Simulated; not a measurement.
# Preparing Si3N4 (P6_3/m) as a host crystal

Aim: the runs on the perfect crystal Si3N4 (P6_3/m) that a defect calculation needs first.

Main program and level: unnamed code; plane-wave PAW DFT, PBEsol; single point of the host's primitive cell on a dense mesh; PAW set soft_1, in the first sound run; inputs show where later runs differ.

## 1. The structure

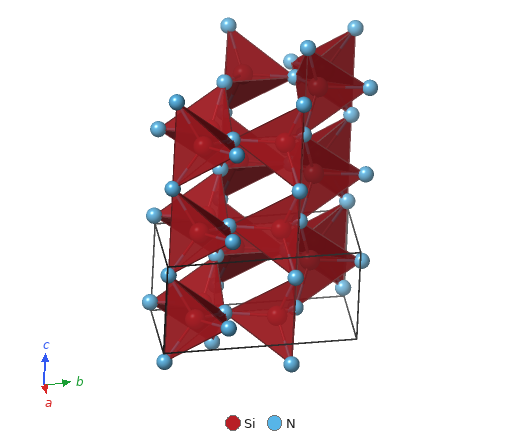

The starting structure, seen slightly off an axis (silicon red, nitrogen blue). 1×1×3 cells are drawn. Some periodic images of atoms are drawn too.

Coordinates:

```xyz
14
Lattice="7.3957 0.0000 0.0000 -3.6979 6.4049 0.0000 0.0000 0.0000 2.8229" Properties=species:S:1:pos:R:3 pbc="T T T"
Si   -1.3355    5.2908    2.1172
Si    2.1460    1.4888    0.7057
Si    3.9142    3.8020    0.7057
Si   -0.2163    2.6029    2.1172
Si    1.5519    4.9161    2.1172
Si    5.0334    1.1141    0.7057
N     0.0000    4.2699    2.1172
N     3.6979    2.1350    0.7057
N     4.6992    4.2912    2.1172
N    -1.3667    6.2152    0.7057
N     2.3680    4.4809    0.7057
N     1.3298    1.9240    2.1172
N    -1.0013    2.1137    0.7057
N     5.0646    0.1897    2.1172
```

## 2. Primitive cell on a dense mesh

A dense mesh gives the host's converged energy, against which the supercell's sampling is tested.

The input, dense/input.yaml:

```yaml
crystal:
  lattice:
    - [7.3957235371, 0.0, 0.0]
    - [-3.6978617686, 6.4048844625, 0.0]
    - [0.0, 0.0, 2.8229481026]
  atoms:
    - { symbol: Si, position: [0.2324454814, 0.8260559098, 0.75] }
    - { symbol: Si, position: [0.4063895716, 0.2324454814, 0.25] }
    - { symbol: Si, position: [0.8260559098, 0.5936104284, 0.25] }
    - { symbol: Si, position: [0.1739440902, 0.4063895716, 0.75] }
    - { symbol: Si, position: [0.5936104284, 0.7675545186, 0.75] }
    - { symbol: Si, position: [0.7675545186, 0.1739440902, 0.25] }
    - { symbol: "N", position: [0.3333333333, 0.6666666667, 0.75] }
    - { symbol: "N", position: [0.6666666667, 0.3333333333, 0.25] }
    - { symbol: "N", position: [0.9703841152, 0.6699911715, 0.75] }
    - { symbol: "N", position: [0.3003929436, 0.9703841152, 0.25] }
    - { symbol: "N", position: [0.6699911715, 0.6996070564, 0.25] }
    - { symbol: "N", position: [0.3300088285, 0.3003929436, 0.75] }
    - { symbol: "N", position: [0.0296158848, 0.3300088285, 0.25] }
    - { symbol: "N", position: [0.6996070564, 0.0296158848, 0.75] }
basis:
  ecutwfc: 420
  xc_grid: 2
hamiltonian:
  xc: pbesol
  pseudopotentials: { kind: paw, paw: { folder: soft_1 }, xc_functional: pbe }
kpoints:
  mp_grid: { grid: [5, 5, 10] }
scf:
  occupations: { method: fermi_dirac, width: 0.01 }
  max_iter: 80
```

On the command line:

```bash
> dft run input.yaml --threads 4 --pin off --max-ram 15073MiB --backend cpu --events-out ev --progress --plain --runs-dir out
```

Numbers of over 12 decimals in the logs are rounded to 6 here.

Log:

```text
Engine: dft, aarch64-unknown-linux-gnu
Pseudopotentials: kind: paw
Pseudopotential: Si, paw, valence charge 4, recommended cutoff 420 eV (normal), soft_1/Si.paw
Pseudopotential: N, paw, valence charge 5, recommended cutoff 420 eV (normal), soft_1/N.paw
Functional definition: PBEsol
  exchange = pbesol_x
  correlation = pbesol_c
Crystal: 14 atoms, lattice volume = 133.720 Å³
Basis set: ecut = 420 eV, 2661 PW (Γ), exchange–correlation on 100×100×40 points (8 copies of the dense FFT grid, shifted against one another)
Bands: 46, of which v1, the nominal top of the filled ones, is band 32 counted from 1 (31 counted from 0)
Symmetry: 12 space group operations
Space group: P63/m (ITA 176), of the structure as read, at distance tolerance 5.1e-5 Å
k-points: 30 of 250
Non-local potential: Si, projectors of the file, l = 0: 2, l = 1: 2, l = 2: 1
Non-local potential: N, projectors of the file, l = 0: 2, l = 1: 2, l = 2: 1
PAW form: soft (Blöchl's): semilocal exchange-correlation on the pseudo side does not see the compensation charge
PAW frozen core: Si, regenerated for the run's functional, and the local potential with it (the file was generated under x = pbe(κ = 0.804, μ = 0.219515), c = pbe(β = 0.066725))
PAW frozen core: N, regenerated for the run's functional, and the local potential with it (the file was generated under x = pbe(κ = 0.804, μ = 0.219515), c = pbe(β = 0.066725))
PAW one-centre angular grid: Si, 110 points (default); XC on 64 Gauss nodes
PAW one-centre angular grid: N, 110 points (default); XC on 64 Gauss nodes
Initial density: superposition of atomic densities (chi_scale 0.1, normalization cell, long waves kept (reshape's long-wave potential 0.02 eV rms))
Initial wavefunctions: pseudopotential atomic-orbital guess
Functional: x = pbesol(κ = 0.804, μ = 0.123457), c = pbesol(β = 0.046)
SCF iter   1: F=—  HF=-6785.315085 eV  |F-HF|=—  |Δ(HF+E_count)|=         —  Δρ=1.68e-1  dr2=3.76e1  ethr=3.10e-3  ⟨swp⟩=7.0  Hψ=6798  notcnv=0  defer=35
preconditioner: auto → Resta (q_TF=auto, 2.413 Å⁻¹)  ε∞=3.5  [insulator: Δε(μ)=6.812 eV  Ē_g=16.321 eV  σ=0.010 eV  W_gap=1.00  n_scr=20 (ndim 8)  ℏωp=25.7 eV  f_vac=0.003  D(μ)=0.00/eV (n_scr^D=0)  ε∞_Penn≈3.5]
SCF iter   2: F=—  HF=-6773.392031 eV  |F-HF|=—  |Δ(HF+E_count)|=    1.19e1  Δρ=5.25e-2  dr2=2.32e0  ethr=3.10e-3  ⟨swp⟩=3.3  Hψ=3625  notcnv=0  defer=258
SCF iter   3: F=—  HF=-6772.875998 eV  |F-HF|=—  |Δ(HF+E_count)|=   5.16e-1  Δρ=2.48e-2  dr2=4.59e-1  ethr=3.10e-3  ⟨swp⟩=2.8  Hψ=2148  notcnv=0  defer=258
SCF iter   4: F=—  HF=-6772.796433 eV  |F-HF|=—  |Δ(HF+E_count)|=   7.96e-2  Δρ=2.07e-3  dr2=6.85e-3  ethr=7.17e-4  ⟨swp⟩=3.0  Hψ=2207  notcnv=0  defer=258
SCF iter   5: F=—  HF=-6772.800728 eV  |F-HF|=—  |Δ(HF+E_count)|=   4.29e-3  Δρ=1.29e-3  dr2=2.23e-3  ethr=1.07e-5  ⟨swp⟩=3.2  Hψ=2331  notcnv=0  defer=49
automatic band count: iteration 5 solves 39 bands in place of 46: the levels show a gap, and the empty bands left out lie too high to hold charge; the band table lists the bands solved (type scf.n_extra_bands for more)
SCF iter   6: F=—  HF=-6772.800645 eV  |F-HF|=—  |Δ(HF+E_count)|=   8.28e-5  Δρ=3.00e-4  dr2=1.45e-4  ethr=3.48e-6  ⟨swp⟩=2.3  Hψ=2207  notcnv=0  defer=55
SCF iter   7: F=—  HF=-6772.800811 eV  |F-HF|=—  |Δ(HF+E_count)|=   1.66e-4  Δρ=8.07e-5  dr2=1.47e-5  ethr=2.26e-7  ⟨swp⟩=2.1  Hψ=2066  notcnv=0  defer=55
SCF iter   8: F=—  HF=-6772.800935 eV  |F-HF|=—  |Δ(HF+E_count)|=   1.24e-4  Δρ=1.59e-5  dr2=3.79e-7  ethr=2.30e-8  ⟨swp⟩=2.0  Hψ=2155  notcnv=0  defer=55
SCF iter   9: F=-6772.800936 eV  HF=-6772.800936 eV  |F-HF|=2.67e-9  |Δ(HF+E_count)|=   7.48e-7  Δρ=1.93e-6  dr2=3.29e-9  ethr=2.09e-10  ⟨swp⟩=3.0  Hψ=3001  notcnv=0
SCF 1 converged in 9 iterations: F = -6772.800936 eV  dr2 = 3.29e-9
  greatest PAW one-centre occupation: 0.801 electrons in one spin orbital (limit 2), on the N atom at site 7 (counted from 0), in its partial waves of l = 0
SCF converged after 9 iterations
Free energy (F): -6772.800936 eV
Harris-Foulkes:  -6772.800936 eV  (|F-HF|=2.67e-9)
Internal energy: -6772.800936 eV  (E = F + TS)
E sigma→0 (E₀):  -6772.800936 eV
Fermi energy:    11.531052 eV
--- Per-component energies (eV) ---
  E_band       = 108.987379
  E_kinetic    = 1363.912632
  E_local      = -1965.263014  (includes V_loc(G=0)·N_el)
  E_nonlocal   = 416.904065
  E_hartree    = 696.737308
  E_xc         = -830.427789
  E_vxc        = -917.558337  (∫ρ·V_xc dr)
  E_paw        = -3981.874461  (= ΣΔE_a)
  E_vpaw       = -182.491455  (= ΣTr[D̂ρ^β])
  E_aug_tail   = 0.007823  (compensation charges beyond the density's cutoff)
  E_ewald      = -2473.211656
  E_core_change = 0.414155  (= ΣΔE_core)
  E_smearing   = -0.000000  (= −TS)
  E_closure    = 0.000000  (closes the sum)
  Σ components = -6772.800936   (vs F -6772.800936, Δ=0.00e0)
```

Wall time 2.4 s (4 threads of Arm Neoverse V2, shared host); peak memory 0.5 GiB.

## 3. Self-consistent run

This step: plane-wave PAW DFT, PBEsol; single point of the defect-free supercell, a test of its k-points; PAW set soft_1.

System of this step: Si3N4 (P6_3/m). The cell holds 126 atoms: 54 Si and 72 N. Its edges and angles: a = 12.810 Å, b = 12.810 Å, c = 8.469 Å, α = 90.0°, β = 90.0°, γ = 120.0°.

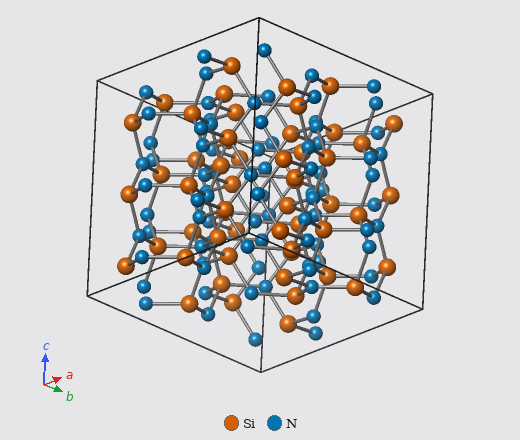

The cell of this step (silicon orange, nitrogen blue). Some periodic images of atoms are drawn too.

The input, pristine.sampling/input.yaml:

```yaml
crystal:
  lattice:
    - [11.0935853057, 6.4048844625, 0.0]
    - [-11.0935853057, 6.4048844625, 0.0]
    - [0.0, 0.0, 8.4688443078]
  atoms:
    - { symbol: Si, position: [0.0195004637, 0.8065554461, 0.25] }
    - { symbol: Si, position: [0.3528337971, 0.4732221127, 0.25] }
    - { symbol: Si, position: [0.6861671304, 0.1398887794, 0.25] }
    - { symbol: Si, position: [0.2129450177, 0.0195004637, 0.0833333333] }
    - { symbol: Si, position: [0.546278351, 0.6861671304, 0.0833333333] }
    - { symbol: Si, position: [0.8796116843, 0.3528337971, 0.0833333333] }
    - { symbol: Si, position: [0.1398887794, 0.453721649, 0.0833333333] }
    - { symbol: Si, position: [0.4732221127, 0.1203883157, 0.0833333333] }
    - { symbol: Si, position: [0.8065554461, 0.7870549823, 0.0833333333] }
    - { symbol: Si, position: [0.1934445539, 0.2129450177, 0.25] }
    - { symbol: Si, position: [0.5267778873, 0.8796116843, 0.25] }
    - { symbol: Si, position: [0.8601112206, 0.546278351, 0.25] }
    - { symbol: Si, position: [0.1203883157, 0.6471662029, 0.25] }
    - { symbol: Si, position: [0.453721649, 0.3138328696, 0.25] }
    - { symbol: Si, position: [0.7870549823, 0.9804995363, 0.25] }
    - { symbol: Si, position: [0.3138328696, 0.8601112206, 0.0833333333] }
    - { symbol: Si, position: [0.6471662029, 0.5267778873, 0.0833333333] }
    - { symbol: Si, position: [0.9804995363, 0.1934445539, 0.0833333333] }
    - { symbol: "N", position: [0.0, 0.6666666667, 0.25] }
    - { symbol: "N", position: [0.3333333333, 0.3333333334, 0.25] }
    - { symbol: "N", position: [0.6666666667, 0.0, 0.25] }
    - { symbol: "N", position: [0.0, 0.3333333333, 0.0833333333] }
    - { symbol: "N", position: [0.3333333333, 0.0, 0.0833333333] }
    - { symbol: "N", position: [0.6666666667, 0.6666666666, 0.0833333333] }
    - { symbol: "N", position: [0.2134584289, 0.4565327427, 0.25] }
    - { symbol: "N", position: [0.5467917623, 0.1231994093, 0.25] }
    - { symbol: "N", position: [0.8801250956, 0.789866076, 0.25] }
    - { symbol: "N", position: [0.0902590196, 0.8801250956, 0.0833333333] }
    - { symbol: "N", position: [0.4235923529, 0.5467917623, 0.0833333333] }
    - { symbol: "N", position: [0.7569256863, 0.2134584289, 0.0833333333] }
    - { symbol: "N", position: [0.1231994093, 0.5764076471, 0.0833333333] }
    - { symbol: "N", position: [0.4565327427, 0.2430743137, 0.0833333333] }
    - { symbol: "N", position: [0.789866076, 0.9097409804, 0.0833333333] }
    - { symbol: "N", position: [0.210133924, 0.0902590196, 0.25] }
    - { symbol: "N", position: [0.5434672573, 0.7569256863, 0.25] }
    - { symbol: "N", position: [0.8768005907, 0.4235923529, 0.25] }
    - { symbol: "N", position: [0.1198749044, 0.210133924, 0.0833333333] }
    - { symbol: "N", position: [0.4532082377, 0.8768005907, 0.0833333333] }
    - { symbol: "N", position: [0.7865415711, 0.5434672573, 0.0833333333] }
    - { symbol: "N", position: [0.2430743137, 0.7865415711, 0.25] }
    - { symbol: "N", position: [0.5764076471, 0.4532082377, 0.25] }
    - { symbol: "N", position: [0.9097409804, 0.1198749044, 0.25] }
    - { symbol: Si, position: [0.0195004637, 0.8065554461, 0.5833333333] }
    - { symbol: Si, position: [0.3528337971, 0.4732221127, 0.5833333333] }
    - { symbol: Si, position: [0.6861671304, 0.1398887794, 0.5833333333] }
    - { symbol: Si, position: [0.2129450177, 0.0195004637, 0.4166666667] }
    - { symbol: Si, position: [0.546278351, 0.6861671304, 0.4166666667] }
    - { symbol: Si, position: [0.8796116843, 0.3528337971, 0.4166666667] }
    - { symbol: Si, position: [0.1398887794, 0.453721649, 0.4166666667] }
    - { symbol: Si, position: [0.4732221127, 0.1203883157, 0.4166666667] }
    - { symbol: Si, position: [0.8065554461, 0.7870549823, 0.4166666667] }
    - { symbol: Si, position: [0.1934445539, 0.2129450177, 0.5833333333] }
    - { symbol: Si, position: [0.5267778873, 0.8796116843, 0.5833333333] }
    - { symbol: Si, position: [0.8601112206, 0.546278351, 0.5833333333] }
    - { symbol: Si, position: [0.1203883157, 0.6471662029, 0.5833333333] }
    - { symbol: Si, position: [0.453721649, 0.3138328696, 0.5833333333] }
    - { symbol: Si, position: [0.7870549823, 0.9804995363, 0.5833333333] }
    - { symbol: Si, position: [0.3138328696, 0.8601112206, 0.4166666667] }
    - { symbol: Si, position: [0.6471662029, 0.5267778873, 0.4166666667] }
    - { symbol: Si, position: [0.9804995363, 0.1934445539, 0.4166666667] }
    - { symbol: "N", position: [0.0, 0.6666666667, 0.5833333333] }
    - { symbol: "N", position: [0.3333333333, 0.3333333334, 0.5833333333] }
    - { symbol: "N", position: [0.6666666667, 0.0, 0.5833333333] }
    - { symbol: "N", position: [0.0, 0.3333333333, 0.4166666667] }
    - { symbol: "N", position: [0.3333333333, 0.0, 0.4166666667] }
    - { symbol: "N", position: [0.6666666667, 0.6666666666, 0.4166666667] }
    - { symbol: "N", position: [0.2134584289, 0.4565327427, 0.5833333333] }
    - { symbol: "N", position: [0.5467917623, 0.1231994093, 0.5833333333] }
    - { symbol: "N", position: [0.8801250956, 0.789866076, 0.5833333333] }
    - { symbol: "N", position: [0.0902590196, 0.8801250956, 0.4166666667] }
    - { symbol: "N", position: [0.4235923529, 0.5467917623, 0.4166666667] }
    - { symbol: "N", position: [0.7569256863, 0.2134584289, 0.4166666667] }
    - { symbol: "N", position: [0.1231994093, 0.5764076471, 0.4166666667] }
    - { symbol: "N", position: [0.4565327427, 0.2430743137, 0.4166666667] }
    - { symbol: "N", position: [0.789866076, 0.9097409804, 0.4166666667] }
    - { symbol: "N", position: [0.210133924, 0.0902590196, 0.5833333333] }
    - { symbol: "N", position: [0.5434672573, 0.7569256863, 0.5833333333] }
    - { symbol: "N", position: [0.8768005907, 0.4235923529, 0.5833333333] }
    - { symbol: "N", position: [0.1198749044, 0.210133924, 0.4166666667] }
    - { symbol: "N", position: [0.4532082377, 0.8768005907, 0.4166666667] }
    - { symbol: "N", position: [0.7865415711, 0.5434672573, 0.4166666667] }
    - { symbol: "N", position: [0.2430743137, 0.7865415711, 0.5833333333] }
    - { symbol: "N", position: [0.5764076471, 0.4532082377, 0.5833333333] }
    - { symbol: "N", position: [0.9097409804, 0.1198749044, 0.5833333333] }
    - { symbol: Si, position: [0.0195004637, 0.8065554461, 0.9166666667] }
    - { symbol: Si, position: [0.3528337971, 0.4732221127, 0.9166666667] }
    - { symbol: Si, position: [0.6861671304, 0.1398887794, 0.9166666667] }
    - { symbol: Si, position: [0.2129450177, 0.0195004637, 0.75] }
    - { symbol: Si, position: [0.546278351, 0.6861671304, 0.75] }
    - { symbol: Si, position: [0.8796116843, 0.3528337971, 0.75] }
    - { symbol: Si, position: [0.1398887794, 0.453721649, 0.75] }
    - { symbol: Si, position: [0.4732221127, 0.1203883157, 0.75] }
    - { symbol: Si, position: [0.8065554461, 0.7870549823, 0.75] }
    - { symbol: Si, position: [0.1934445539, 0.2129450177, 0.9166666667] }
    - { symbol: Si, position: [0.5267778873, 0.8796116843, 0.9166666667] }
    - { symbol: Si, position: [0.8601112206, 0.546278351, 0.9166666667] }
    - { symbol: Si, position: [0.1203883157, 0.6471662029, 0.9166666667] }
    - { symbol: Si, position: [0.453721649, 0.3138328696, 0.9166666667] }
    - { symbol: Si, position: [0.7870549823, 0.9804995363, 0.9166666667] }
    - { symbol: Si, position: [0.3138328696, 0.8601112206, 0.75] }
    - { symbol: Si, position: [0.6471662029, 0.5267778873, 0.75] }
    - { symbol: Si, position: [0.9804995363, 0.1934445539, 0.75] }
    - { symbol: "N", position: [0.0, 0.6666666667, 0.9166666667] }
    - { symbol: "N", position: [0.3333333333, 0.3333333334, 0.9166666667] }
    - { symbol: "N", position: [0.6666666667, 0.0, 0.9166666667] }
    - { symbol: "N", position: [0.0, 0.3333333333, 0.75] }
    - { symbol: "N", position: [0.3333333333, 0.0, 0.75] }
    - { symbol: "N", position: [0.6666666667, 0.6666666666, 0.75] }
    - { symbol: "N", position: [0.2134584289, 0.4565327427, 0.9166666667] }
    - { symbol: "N", position: [0.5467917623, 0.1231994093, 0.9166666667] }
    - { symbol: "N", position: [0.8801250956, 0.789866076, 0.9166666667] }
    - { symbol: "N", position: [0.0902590196, 0.8801250956, 0.75] }
    - { symbol: "N", position: [0.4235923529, 0.5467917623, 0.75] }
    - { symbol: "N", position: [0.7569256863, 0.2134584289, 0.75] }
    - { symbol: "N", position: [0.1231994093, 0.5764076471, 0.75] }
    - { symbol: "N", position: [0.4565327427, 0.2430743137, 0.75] }
    - { symbol: "N", position: [0.789866076, 0.9097409804, 0.75] }
    - { symbol: "N", position: [0.210133924, 0.0902590196, 0.9166666667] }
    - { symbol: "N", position: [0.5434672573, 0.7569256863, 0.9166666667] }
    - { symbol: "N", position: [0.8768005907, 0.4235923529, 0.9166666667] }
    - { symbol: "N", position: [0.1198749044, 0.210133924, 0.75] }
    - { symbol: "N", position: [0.4532082377, 0.8768005907, 0.75] }
    - { symbol: "N", position: [0.7865415711, 0.5434672573, 0.75] }
    - { symbol: "N", position: [0.2430743137, 0.7865415711, 0.9166666667] }
    - { symbol: "N", position: [0.5764076471, 0.4532082377, 0.9166666667] }
    - { symbol: "N", position: [0.9097409804, 0.1198749044, 0.9166666667] }
basis:
  ecutwfc: 420
  xc_grid: 2
hamiltonian:
  xc: pbesol
  pseudopotentials: { kind: paw, paw: { folder: soft_1 }, xc_functional: pbe }
kpoints:
  mp_grid: { grid: [1, 1, 1], shift: [0.25, 0.25, 0.25] }
scf:
  occupations: { method: fermi_dirac, width: 0.01 }
  max_iter: 80
```

Log:

```text
[...]
Crystal: 126 atoms, lattice volume = 1203.476 Å³
Basis set: ecut = 420 eV, 23609 PW (Γ), exchange–correlation on 180×180×120 points (8 copies of the dense FFT grid, shifted against one another)
Bands: 414, of which v1, the nominal top of the filled ones, is band 288 counted from 1 (287 counted from 0)
Symmetry: 18 space group operations
k-points: 1
[...]
SCF iter   1: F=—  HF=-61067.849141 eV  |F-HF|=—  |Δ(HF+E_count)|=         —  Δρ=1.68e-1  dr2=3.38e2  ethr=3.10e-3  ⟨swp⟩=7.0  Hψ=1971  notcnv=0  defer=56
[...]
SCF iter   9: F=-60955.228967 eV  HF=-60955.228967 eV  |F-HF|=1.76e-8  |Δ(HF+E_count)|=   6.56e-6  Δρ=1.94e-6  dr2=3.65e-8  ethr=1.74e-10  ⟨swp⟩=3.0  Hψ=838  notcnv=0
SCF 1 converged in 9 iterations: F = -60955.228967 eV  dr2 = 3.65e-8
[...]
SCF converged after 9 iterations
Free energy (F): -60955.228967 eV
[...]
Internal energy: -60955.228967 eV  (E = F + TS)
E sigma→0 (E₀):  -60955.228967 eV
Fermi energy:    11.561896 eV
[...]
```

Elapsed: 9.4 s, on 4 threads; peak memory 2.6 GiB; 36 s of CPU time.

Numbers from this step:

```
energy over dense mesh : -1.63e-4 eV/atom
```

(Continued in part 2 of 3.)

[Logs are printed without paths, hosts, clocks, repeated set-up lines and the standing remarks that a program may print on its own settings, such as how far it seeks lower states.]

[Hosts, paths, dates, database ids (printed as entryN), source tags and the programs' standing remarks are cut or masked in the printed files.]

[Runs of the host that timed out are not shown.]

[For some hosts the program warned that the k-mesh of the response run may be too coarse for force constants and the static dielectric constant; such warnings are not always shown.]
